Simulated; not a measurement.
TaSi$_{2}$

```cif
data_structure
_symmetry_space_group_name_H-M 'P 1'
_symmetry_Int_Tables_number 1
_cell_length_a 4.7518
_cell_length_b 4.7518
_cell_length_c 6.5259
_cell_angle_alpha 90.000
_cell_angle_beta 90.000
_cell_angle_gamma 120.000
_cell_volume 127.61
loop_
_atom_site_label
_atom_site_type_symbol
_atom_site_fract_x
_atom_site_fract_y
_atom_site_fract_z
_atom_site_occupancy
Ta1 Ta 0.50000 0.00000 0.00000 1
Ta2 Ta 0.50000 0.50000 0.66667 1
Ta3 Ta 0.00000 0.50000 0.33333 1
Si1 Si 0.15897 0.31794 0.00000 1
Si2 Si 0.84103 0.15897 0.66667 1
Si3 Si 0.68206 0.84103 0.33333 1
Si4 Si 0.84103 0.68206 0.00000 1
Si5 Si 0.15897 0.84103 0.66667 1
Si6 Si 0.31794 0.15897 0.33333 1
```

Space group P6₄22; computed pressure about 7 GPa in this cell; computed without spin polarisation.

Method: DFT, PBE, plane-wave PAW, default files, scalar-relativistic, frozen cores.

In a PAW calculation such maps are meaningful between the atoms, not at the nuclei.

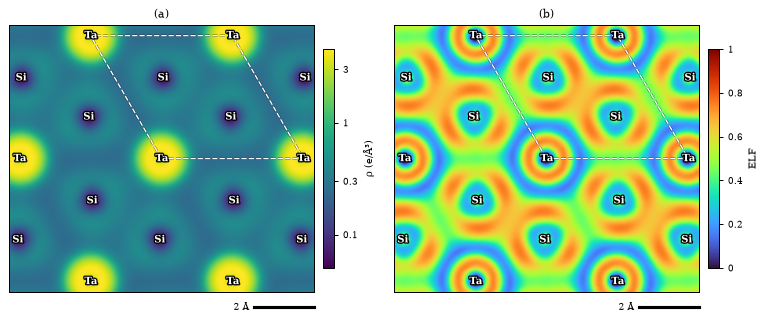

Figure 1. (a) valence electron density; (b) ELF on the (001) plane of the conventional cell.

> What does the map show?

The section cuts through Ta and Si sites.
Si–Si (2.62 Å): ρ at the midpoint is about 0.34 e/Å³; the ELF peaks at about 0.70 between the atoms.
Ta–Si (2.71 Å): ρ is about 0.35 e/Å³ halfway; the ELF peaks at about 0.75 in the valence shell of Si, 0.9 Å from its nucleus, and is about 0.40 at the midpoint.
Ta–Si (2.81 Å): ρ is about 0.29 e/Å³ halfway; the ELF peaks at about 0.75 in the valence shell of Si, 0.9 Å from its nucleus, and is about 0.40 at the midpoint.
Between the atoms the lowest density in this plane is 0.25 e/Å³.
The features right at Ta lie inside the PAW spheres, where the map follows smoothed inner orbitals and isn't to be read closely.

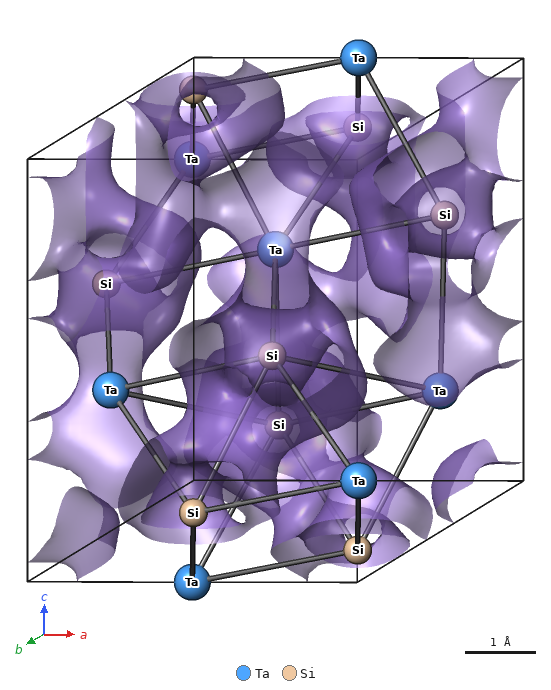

Figure 2. Isosurface of the ELF at 0.55 (purple), seen at an oblique angle. Core shells and regions of very low density are left out. Sticks mark near contacts.

> What do the ELF domains correspond to?

The ELF exceeds this value in channels that run through the cell in one direction, counted in one cell of 9 atoms. Any copies at cell faces, edges or corners count once. Profiles from the grid: Si–Si (2.54 Å): the ELF peaks at about 0.75 between the atoms. Ta–Si (2.59 Å): the ELF peaks at about 0.75 in the valence shell of Si, 0.9 Å from its nucleus, and is about 0.40 at the midpoint.

> Metal or insulator at this level of theory?

It is metallic or semimetallic at this level of theory: no gap opens.

Timing: the run behind this (9 atoms in its input) needed 17 s of wall time on 4 threads of Intel Xeon Platinum 8259CL (Skylake/Cascade Lake), with a peak memory of 0.71 GiB. Command: `dft run input.yaml --threads 4 --pin off --max-ram 8192MiB --backend cpu --events-out ev --progress --plain --runs-dir out`. The host was shared, and the program was a development build.
